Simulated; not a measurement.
# Run report: SiH3SeBr, molecular dynamics

SiH3SeBr, SMILES [SeH][SiH2]Br, computed with RKS r2SCAN-d3bjatm/def2-SVP.

The geometry comes from this level: PBE0-D4/def2-TZVP. Figures and captions count atoms from 1; the log counts them from 0 in places.

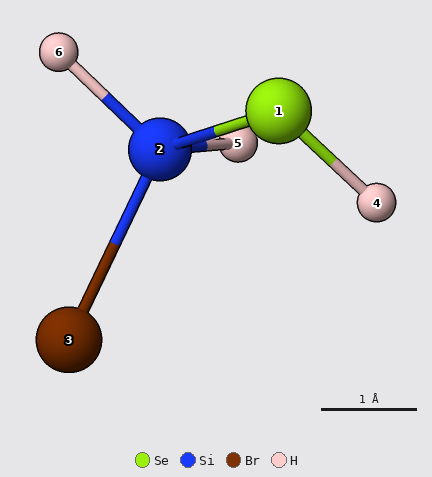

**Figure 1.** The input geometry (ball-and-stick view, seen at a tilt; atoms are numbered from 1 in the order of the input). Bond lengths as drawn: Br–Si 2.22 Å, H–Se 1.47 Å, H–Si 1.48 Å and Se–Si 2.26 Å.

**The input**
```yaml
crystal:
  periodic: [false, false, false]
  atoms:
    - {symbol: Se, position_ang: [-1.271578, -1.303086, -0.149156]}
    - {symbol: Si, position_ang: [0.439357, 0.105064, 0.309048]}
    - {symbol: Br, position_ang: [-0.175592, 2.236744, 0.413643]}
    - {symbol: H, position_ang: [-1.380620, -0.824212, -1.533646]}
    - {symbol: H, position_ang: [1.491062, 0.020523, -0.726909]}
    - {symbol: H, position_ang: [0.939572, -0.299031, 1.640820]}
basis:
  gaussian: {orbitals: def2-SVP}
hamiltonian: {xc: {name: r2SCAN}, dispersion: d3bjatm}
md: {timestep: 2 fs, n_steps: 20, ensemble: nvt_nose_hoover, temperature: 700, initial_velocities: maxwell_boltzmann, seed: 171}
```

Launched with:
```bash
dft run in.yaml --threads 2 --pin off --events-out ev --progress --plain --max-ram 4352MiB
```

**Output**
```
Functional definition: r2SCAN
  name "r2SCAN"
  cite "Furness, Kaplan, Ning, Perdew & Sun, J. Phys. Chem. Lett. 11, 8208 (2020) doi:10.1021/acs.jpclett.0c02405"
  cite "Furness, Kaplan, Ning, Perdew & Sun, J. Phys. Chem. Lett. 11, 9248 (2020) doi:10.1021/acs.jpclett.0c03077"
  parent r2scan
  parameter k0 = 0.174
  parameter k1 = 0.065
  parameter a1 = 4.9479
  exchange = r2scan_x(k0 = k0, k1 = k1, a1 = a1)
  correlation = r2scan_c
1061 factors; their error is unknown
mean field evaluation 1: about -143304.1389 eV, gradient 1.1e1 eV
mean field evaluation 2: about -143304.4232 eV, gradient 4.3e0 eV
mean field evaluation 4: about -143304.4885 eV, gradient 3.3e-1 eV
mean field evaluation 8: about -143304.3115 eV, gradient 2.9e-2 eV
mean field -143304.31146305 eV, -5266.3363111162 hartree, gradient 1.4e-5 eV, S^2 0.000000; 0 other end points of the search recorded, 0 dependent functions left out
the calculation of the forces begins
reference -143304.31147116 eV, -5266.3363114140 hartree; 43, 43 occupied and 54, 54 virtual orbitals, 1061 factors
md step     0: t =     0.00 fs  T =   700.0 K  F+E_penalty+E_count = -143304.35637768 eV  E_kin = 0.361928 eV  conserved = -143303.99444968 eV  (25 SCF iters)
these checks for a lower state are left out or cut short: starts, cluster_reference, orbital_swaps, neighbouring_geometries, increment
1061 factors; their error is unknown
mean field evaluation 16: about -143304.3207 eV, gradient 4.0e0 eV
mean field -143304.17152907 eV, -5266.3311686371 hartree, gradient 1.6e-5 eV, S^2 0.000000; 0 other end points of the search recorded, 0 dependent functions left out
[... from here on the field's lines of each further geometry are left out, up to the last ...]
md step     1: t =     2.00 fs  T =   480.6 K  F+E_penalty+E_count = -143304.21650641 eV  E_kin = 0.248514 eV  conserved = -143303.96800058 eV  (27 SCF iters, 3 dispersion substeps)
md step     2: t =     4.00 fs  T =   422.4 K  F+E_penalty+E_count = -143304.18511041 eV  E_kin = 0.218393 eV  conserved = -143303.96678433 eV  (28 SCF iters, 3 dispersion substeps)
md step     3: t =     6.00 fs  T =   557.7 K  F+E_penalty+E_count = -143304.28018627 eV  E_kin = 0.288372 eV  conserved = -143303.99202252 eV  (27 SCF iters, 3 dispersion substeps)
md step     4: t =     8.00 fs  T =   373.9 K  F+E_penalty+E_count = -143304.16737194 eV  E_kin = 0.193325 eV  conserved = -143303.97443433 eV  (27 SCF iters, 3 dispersion substeps)
md step     5: t =    10.00 fs  T =   164.4 K  F+E_penalty+E_count = -143304.04673158 eV  E_kin = 0.084984 eV  conserved = -143303.96228693 eV  (28 SCF iters, 3 dispersion substeps)
md step     6: t =    12.00 fs  T =   259.0 K  F+E_penalty+E_count = -143304.10276944 eV  E_kin = 0.133912 eV  conserved = -143303.96958714 eV  (28 SCF iters, 3 dispersion substeps)
md step     7: t =    14.00 fs  T =   450.6 K  F+E_penalty+E_count = -143304.22152394 eV  E_kin = 0.232991 eV  conserved = -143303.98967153 eV  (28 SCF iters, 3 dispersion substeps)
md step     8: t =    16.00 fs  T =   325.9 K  F+E_penalty+E_count = -143304.14421828 eV  E_kin = 0.168511 eV  conserved = -143303.97735298 eV  (28 SCF iters, 3 dispersion substeps)
md step     9: t =    18.00 fs  T =   241.2 K  F+E_penalty+E_count = -143304.08010814 eV  E_kin = 0.124686 eV  conserved = -143303.95749993 eV  (28 SCF iters, 3 dispersion substeps)
md step    10: t =    20.00 fs  T =   483.4 K  F+E_penalty+E_count = -143304.23968045 eV  E_kin = 0.249926 eV  conserved = -143303.99248631 eV  (27 SCF iters, 3 dispersion substeps)
md step    11: t =    22.00 fs  T =   435.4 K  F+E_penalty+E_count = -143304.20274048 eV  E_kin = 0.225138 eV  conserved = -143303.98122720 eV  (28 SCF iters, 3 dispersion substeps)
md step    12: t =    24.00 fs  T =   194.9 K  F+E_penalty+E_count = -143304.06053933 eV  E_kin = 0.100755 eV  conserved = -143303.96407152 eV  (28 SCF iters, 3 dispersion substeps)
md step    13: t =    26.00 fs  T =   200.9 K  F+E_penalty+E_count = -143304.06470344 eV  E_kin = 0.103860 eV  conserved = -143303.96560896 eV  (27 SCF iters, 3 dispersion substeps)
md step    14: t =    28.00 fs  T =   409.2 K  F+E_penalty+E_count = -143304.19068023 eV  E_kin = 0.211556 eV  conserved = -143303.98472201 eV  (28 SCF iters, 3 dispersion substeps)
md step    15: t =    30.00 fs  T =   362.5 K  F+E_penalty+E_count = -143304.16859825 eV  E_kin = 0.187422 eV  conserved = -143303.98789761 eV  (25 SCF iters, 3 dispersion substeps)
md step    16: t =    32.00 fs  T =   155.8 K  F+E_penalty+E_count = -143304.02494081 eV  E_kin = 0.080564 eV  conserved = -143303.95190590 eV  (25 SCF iters, 3 dispersion substeps)
md step    17: t =    34.00 fs  T =   370.3 K  F+E_penalty+E_count = -143304.16773392 eV  E_kin = 0.191444 eV  conserved = -143303.98473362 eV  (28 SCF iters, 3 dispersion substeps)
md step    18: t =    36.00 fs  T =   491.4 K  F+E_penalty+E_count = -143304.23150012 eV  E_kin = 0.254082 eV  conserved = -143303.98744921 eV  (27 SCF iters, 3 dispersion substeps)
md step    19: t =    38.00 fs  T =   299.2 K  F+E_penalty+E_count = -143304.11010974 eV  E_kin = 0.154717 eV  conserved = -143303.96694080 eV  (28 SCF iters, 3 dispersion substeps)
the calculation of the forces begins
reference -143304.03842729 eV, -5266.3262772369 hartree; 43, 43 occupied and 54, 54 virtual orbitals, 1061 factors
1061 factors; their error is unknown
mean field -143304.03841899 eV, -5266.3262769319 hartree, gradient 2.1e-5 eV, S^2 0.000000; 1 other end points of the search recorded, 0 dependent functions left out
the calculation of the forces begins
reference -143304.03842729 eV, -5266.3262772369 hartree; 43, 43 occupied and 54, 54 virtual orbitals, 1061 factors
md step    20: t =    40.00 fs  T =   257.1 K  F+E_penalty+E_count = -143304.08293789 eV  E_kin = 0.132907 eV  conserved = -143303.96271892 eV  (26 SCF iters, 3 dispersion substeps)
```

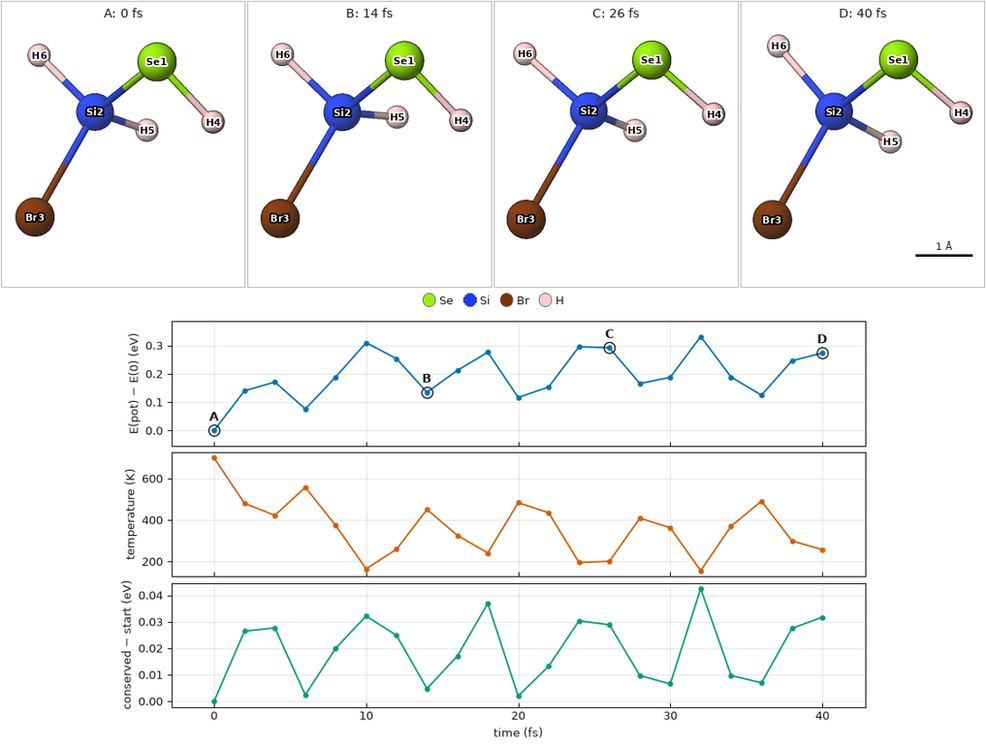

**Figure 2.** Frames of the molecular dynamics (ball-and-stick, seen at a tilt) above the curves, on which the letters mark them. The trajectory kept here has 21 frames over 40 fs. The temperature starts at 700 K, ranges from 156 to 700 K and averages 333 K over the second half. The potential energy ends 0.273 eV above its first value. The conserved quantity stays within 0.043 eV. After an unweighted best fit of the last frame on the first, the root-mean-square displacement is 0.13 Å.

```
Total energy: -143304.08294619 eV, -5266.3279132764 hartree
Atom 0 at    -1.294221    -1.359748    -0.159928 Å, force     0.462712     0.302520     0.226278 eV/Å
Atom 1 at     0.451782     0.099283     0.319248 Å, force     0.807770    -0.129254    -0.183837 eV/Å
Atom 2 at    -0.159310     2.297329     0.422606 Å, force     0.080006    -0.617415     0.201451 eV/Å
Atom 3 at    -1.334360    -1.036170    -1.593989 Å, force     0.049990     0.106943     0.003677 eV/Å
Atom 4 at     1.479130     0.171460    -0.888292 Å, force    -0.816930    -0.360088     1.226463 eV/Å
Atom 5 at     1.042334    -0.440369     1.711809 Å, force    -0.583548     0.697294    -1.474031 eV/Å
Dipole moment:     0.126747    -0.205756    -0.135985 e Å
```

**Trajectory as extended XYZ (Å, eV, eV/Å), 21 frames, from step=0 to step=20**
```
6
Properties=species:S:1:pos:R:3:forces:R:3 step=0 time_fs=0.0 energy=-143304.35638 temperature=700.0
Se   -1.2716   -1.3031   -0.1492   -0.0997  -0.1383   0.0299
Si    0.4394    0.1051    0.3090    0.0043  -0.0255   0.0119
Br   -0.1756    2.2367    0.4136   -0.0556   0.2326   0.0089
H    -1.3806   -0.8242   -1.5336   -0.0125   0.0177  -0.0618
H     1.4911    0.0205   -0.7269    0.1165  -0.0242  -0.1021
H     0.9396   -0.2990    1.6408    0.0471  -0.0623   0.1133
6
Properties=species:S:1:pos:R:3:forces:R:3 step=1 time_fs=2.0 energy=-143304.21651 temperature=480.6
Se   -1.2750   -1.3078   -0.1497    0.0195   0.0443  -0.0303
Si    0.4535    0.1059    0.3072   -1.8415   0.4222  -0.5674
Br   -0.1760    2.2417    0.4149    0.0478   0.1085  -0.0622
H    -1.3644   -0.8187   -1.5337   -0.0436  -0.0340  -0.0460
H     1.4542   -0.0416   -0.6810    1.1316  -0.0251  -1.0646
H     0.8634   -0.2840    1.5858    0.6862  -0.5159   1.7706
6
Properties=species:S:1:pos:R:3:forces:R:3 step=2 time_fs=4.0 energy=-143304.18511 temperature=422.4
Se   -1.2784   -1.3126   -0.1502    0.1280   0.2188  -0.1159
Si    0.4651    0.1074    0.3045   -2.1182   0.3392  -0.5065
Br   -0.1763    2.2466    0.4161    0.1478  -0.0157  -0.1291
H    -1.3499   -0.8145   -1.5354   -0.0714  -0.0910  -0.0013
H     1.4607   -0.1046   -0.6759    1.1830   0.0362  -1.0418
H     0.8136   -0.2886    1.5985    0.7308  -0.4875   1.7946
6
Properties=species:S:1:pos:R:3:forces:R:3 step=3 time_fs=6.0 energy=-143304.28019 temperature=557.7
Se   -1.2817   -1.3172   -0.1507    0.2424   0.3672  -0.1669
Si    0.4737    0.1093    0.3012   -1.0004  -0.4529   0.2646
Br   -0.1766    2.2516    0.4173    0.2324  -0.1323  -0.1833
H    -1.3380   -0.8138   -1.5372   -0.0953  -0.1306   0.0259
H     1.5124   -0.1663   -0.7106    0.2538   0.3144  -0.0584
H     0.7917   -0.3120    1.6800    0.3671   0.0342   0.1180
6
Properties=species:S:1:pos:R:3:forces:R:3 step=4 time_fs=8.0 energy=-143304.16737 temperature=373.9
Se   -1.2849   -1.3216   -0.1514    0.3582   0.4726  -0.1551
Si    0.4810    0.1106    0.2982   -0.1320  -1.0986   0.8026
Br   -0.1768    2.2565    0.4184    0.2973  -0.2394  -0.2223
H    -1.3299   -0.8181   -1.5381   -0.1119  -0.1409   0.0088
H     1.5739   -0.2159   -0.7477   -0.5477   0.5879   0.7340
H     0.7838   -0.3340    1.7660    0.1361   0.4184  -1.1680
6
Properties=species:S:1:pos:R:3:forces:R:3 step=5 time_fs=10.0 energy=-143304.04673 temperature=164.4
Se   -1.2879   -1.3258   -0.1521    0.4617   0.5342  -0.0981
Si    0.4882    0.1103    0.2964    0.1093  -1.3144   1.0032
Br   -0.1768    2.2613    0.4193    0.3446  -0.3400  -0.2499
H    -1.3260   -0.8278   -1.5385   -0.1189  -0.1270  -0.0421
H     1.6145   -0.2431   -0.7566   -0.8658   0.7099   0.9988
H     0.7812   -0.3400    1.8074    0.0690   0.5372  -1.6120
6
Properties=species:S:1:pos:R:3:forces:R:3 step=6 time_fs=12.0 energy=-143304.10277 temperature=259.0
Se   -1.2908   -1.3298   -0.1529    0.5471   0.5675  -0.0397
Si    0.4955    0.1083    0.2959   -0.1886  -1.1344   0.9560
Br   -0.1767    2.2659    0.4202    0.3773  -0.4356  -0.2696
H    -1.3266   -0.8423   -1.5406   -0.1146  -0.1051  -0.0859
H     1.6219   -0.2431   -0.7272   -0.7288   0.6642   0.7962
H     0.7812   -0.3255    1.7870    0.1076   0.4435  -1.3570
6
Properties=species:S:1:pos:R:3:forces:R:3 step=7 time_fs=14.0 energy=-143304.22152 temperature=450.6
Se   -1.2933   -1.3335   -0.1537    0.6170   0.5879  -0.0167
Si    0.5025    0.1047    0.2967   -1.0988  -0.5337   0.5547
Br   -0.1764    2.2703    0.4209    0.3945  -0.5243  -0.2812
H    -1.3317   -0.8609   -1.5460   -0.0981  -0.0886  -0.0830
H     1.6014   -0.2176   -0.6674   -0.0825   0.4421   0.1072
H     0.7853   -0.2939    1.7146    0.2679   0.1167  -0.2810
6
Properties=species:S:1:pos:R:3:forces:R:3 step=8 time_fs=16.0 energy=-143304.14422 temperature=325.9
Se   -1.2956   -1.3369   -0.1545    0.6797   0.5997  -0.0259
Si    0.5080    0.1004    0.2983   -2.4876   0.3432  -0.2686
Br   -0.1759    2.2745    0.4215    0.3931  -0.6020  -0.2811
H    -1.3405   -0.8829   -1.5546   -0.0701  -0.0764  -0.0300
H     1.5777   -0.1752   -0.6033    0.9283   0.1247  -0.8943
H     0.7997   -0.2579    1.6313    0.5565  -0.3891   1.4999
6
Properties=species:S:1:pos:R:3:forces:R:3 step=9 time_fs=18.0 energy=-143304.08011 temperature=241.2
Se   -1.2975   -1.3400   -0.1553    0.7380   0.5959  -0.0289
Si    0.5101    0.0965    0.2995   -2.9509   0.7053  -0.6065
Br   -0.1752    2.2784    0.4220    0.3724  -0.6673  -0.2677
H    -1.3520   -0.9079   -1.5644   -0.0345  -0.0564   0.0345
H     1.5896   -0.1279   -0.5734    1.2473   0.0008  -1.2578
H     0.8354   -0.2367    1.6054    0.6278  -0.5783   2.1265
6
Properties=species:S:1:pos:R:3:forces:R:3 step=10 time_fs=20.0 energy=-143304.23968 temperature=483.4
Se   -1.2990   -1.3428   -0.1561    0.7798   0.5650   0.0089
Si    0.5082    0.0936    0.2999   -1.5666   0.3330   0.1109
Br   -0.1743    2.2819    0.4223    0.3389  -0.7236  -0.2435
H    -1.3648   -0.9351   -1.5728    0.0027  -0.0199   0.0653
H     1.6492   -0.0805   -0.5917    0.2829   0.0871  -0.5318
H     0.8953   -0.2376    1.6610    0.1623  -0.2417   0.5903
6
Properties=species:S:1:pos:R:3:forces:R:3 step=11 time_fs=22.0 energy=-143304.20274 temperature=435.4
Se   -1.3002   -1.3454   -0.1569    0.7956   0.5078   0.0900
Si    0.5041    0.0912    0.3004    0.0216   0.0706   0.7063
Br   -0.1732    2.2852    0.4225    0.3015  -0.7726  -0.2110
H    -1.3776   -0.9630   -1.5787    0.0379   0.0295   0.0478
H     1.7199   -0.0297   -0.6304   -0.7932   0.0932   0.2853
H     0.9614   -0.2478    1.7393   -0.3633   0.0716  -0.9184
6
Properties=species:S:1:pos:R:3:forces:R:3 step=12 time_fs=24.0 energy=-143304.06054 temperature=194.9
Se   -1.3010   -1.3477   -0.1577    0.7927   0.4434   0.1844
Si    0.5000    0.0888    0.3019    0.8398   0.1135   0.8529
Br   -0.1720    2.2880    0.4226    0.2630  -0.8087  -0.1722
H    -1.3890   -0.9900   -1.5829    0.0688   0.0790   0.0063
H     1.7602    0.0247   -0.6583   -1.3082  -0.0126   0.6677
H     1.0138   -0.2552    1.7825   -0.6562   0.1855  -1.5391
6
Properties=species:S:1:pos:R:3:forces:R:3 step=13 time_fs=26.0 energy=-143304.06470 temperature=200.9
Se   -1.3014   -1.3498   -0.1584    0.7834   0.3932   0.2505
Si    0.4971    0.0866    0.3046    0.8867   0.3186   0.7039
Br   -0.1707    2.2905    0.4226    0.2222  -0.8250  -0.1270
H    -1.3977   -1.0139   -1.5868    0.0953   0.1163  -0.0177
H     1.7505    0.0788   -0.6605   -1.2764  -0.1533   0.6314
H     1.0412   -0.2556    1.7668   -0.7112   0.1502  -1.4412
6
Properties=species:S:1:pos:R:3:forces:R:3 step=14 time_fs=28.0 energy=-143304.19068 temperature=409.2
Se   -1.3015   -1.3517   -0.1590    0.7724   0.3658   0.2655
Si    0.4954    0.0848    0.3083    0.0996   0.6286   0.2515
Br   -0.1693    2.2926    0.4226    0.1785  -0.8180  -0.0731
H    -1.4028   -1.0334   -1.5913    0.1174   0.1364  -0.0012
H     1.6918    0.1272   -0.6386   -0.6933  -0.2672   0.1575
H     1.0413   -0.2502    1.6958   -0.4746  -0.0455  -0.6002
6
Properties=species:S:1:pos:R:3:forces:R:3 step=15 time_fs=30.0 energy=-143304.16860 temperature=362.5
Se   -1.3011   -1.3534   -0.1595    0.7549   0.3538   0.2446
Si    0.4938    0.0839    0.3123   -1.5720   1.0326  -0.5691
Br   -0.1678    2.2943    0.4225    0.1359  -0.7917  -0.0099
H    -1.4034   -1.0478   -1.5960    0.1322   0.1435   0.0399
H     1.6064    0.1654   -0.6106    0.4129  -0.2932  -0.7657
H     1.0232   -0.2466    1.6016    0.1362  -0.4451   1.0601
6
Properties=species:S:1:pos:R:3:forces:R:3 step=16 time_fs=32.0 energy=-143304.02494 temperature=155.8
Se   -1.3004   -1.3550   -0.1598    0.7218   0.3427   0.2263
Si    0.4900    0.0844    0.3155   -2.8356   1.2837  -1.1228
Br   -0.1662    2.2956    0.4224    0.1017  -0.7587   0.0571
H    -1.3990   -1.0567   -1.5991    0.1354   0.1462   0.0667
H     1.5366    0.1925   -0.6119    1.2310  -0.2632  -1.4649
H     1.0104   -0.2600    1.5478    0.6457  -0.7506   2.2377
6
Properties=species:S:1:pos:R:3:forces:R:3 step=17 time_fs=34.0 energy=-143304.16773 temperature=370.3
Se   -1.2993   -1.3564   -0.1600    0.6691   0.3239   0.2365
Si    0.4824    0.0867    0.3173   -1.8783   0.9986  -0.6392
Br   -0.1645    2.2965    0.4224    0.0810  -0.7298   0.1163
H    -1.3893   -1.0600   -1.5997    0.1256   0.1491   0.0549
H     1.5138    0.2097   -0.6694    0.7245  -0.3366  -0.8970
H     1.0222   -0.3022    1.5796    0.2781  -0.4052   1.1285
6
Properties=species:S:1:pos:R:3:forces:R:3 step=18 time_fs=36.0 energy=-143304.23150 temperature=491.4
Se   -1.2979   -1.3577   -0.1601    0.6048   0.3038   0.2634
Si    0.4721    0.0904    0.3181   -0.2113   0.5039  -0.1563
Br   -0.1628    2.2971    0.4224    0.0746  -0.7035   0.1596
H    -1.3748   -1.0576   -1.5981    0.1061   0.1486   0.0177
H     1.5186    0.2139   -0.7614   -0.2524  -0.4412   0.2545
H     1.0447   -0.3601    1.6548   -0.3218   0.1885  -0.5389
6
Properties=species:S:1:pos:R:3:forces:R:3 step=19 time_fs=38.0 energy=-143304.11011 temperature=299.2
Se   -1.2962   -1.3588   -0.1601    0.5360   0.2945   0.2689
Si    0.4615    0.0947    0.3187    0.6849   0.1172  -0.0787
Br   -0.1611    2.2974    0.4224    0.0764  -0.6683   0.1869
H    -1.3562   -1.0495   -1.5959    0.0805   0.1364  -0.0080
H     1.5138    0.2013   -0.8441   -0.7788  -0.4459   1.0092
H     1.0550   -0.4110    1.7097   -0.5990   0.5661  -1.3783
6
Properties=species:S:1:pos:R:3:forces:R:3 step=20 time_fs=40.0 energy=-143304.08294 temperature=257.1
Se   -1.2942   -1.3597   -0.1599    0.4627   0.3025   0.2263
Si    0.4518    0.0993    0.3192    0.8078  -0.1293  -0.1838
Br   -0.1593    2.2973    0.4226    0.0800  -0.6174   0.2015
H    -1.3344   -1.0362   -1.5940    0.0500   0.1069   0.0037
H     1.4791    0.1715   -0.8883   -0.8169  -0.3601   1.2265
H     1.0423   -0.4404    1.7118   -0.5835   0.6973  -1.4740
```

**Key numbers**

| quantity | value |
| --- | --- |
| outcome | finished |
| mean temperature over the second half | 333 K |
| trajectory | 20 steps, 40 fs |
| ensemble | nvt_nose_hoover |
| temperature in the input | 700 K |
| time step | 2 fs |
| potential energy (last step) | −143304.0829 eV |
| mean-field energy (last step) | −143304.0384 eV |
| dispersion energy (last step) | −0.0445 eV |
| SCF solution under orbital rotations (last step) | stable |
| largest force (length of the vector) (last step) | 1.732 eV/Å |
| dipole moment (last step) | 1.33 D |
| hardware | 2 threads of Arm Neoverse V1, 23 GiB of memory available, shared host |
| wall time | 71 s (CPU time 2.3 min) |
| peak memory | 0.4 GiB |

So short a trajectory is not equilibrated. The mean temperature stays far from the 700 K of the thermostat over the second half: the run isn't equilibrated.
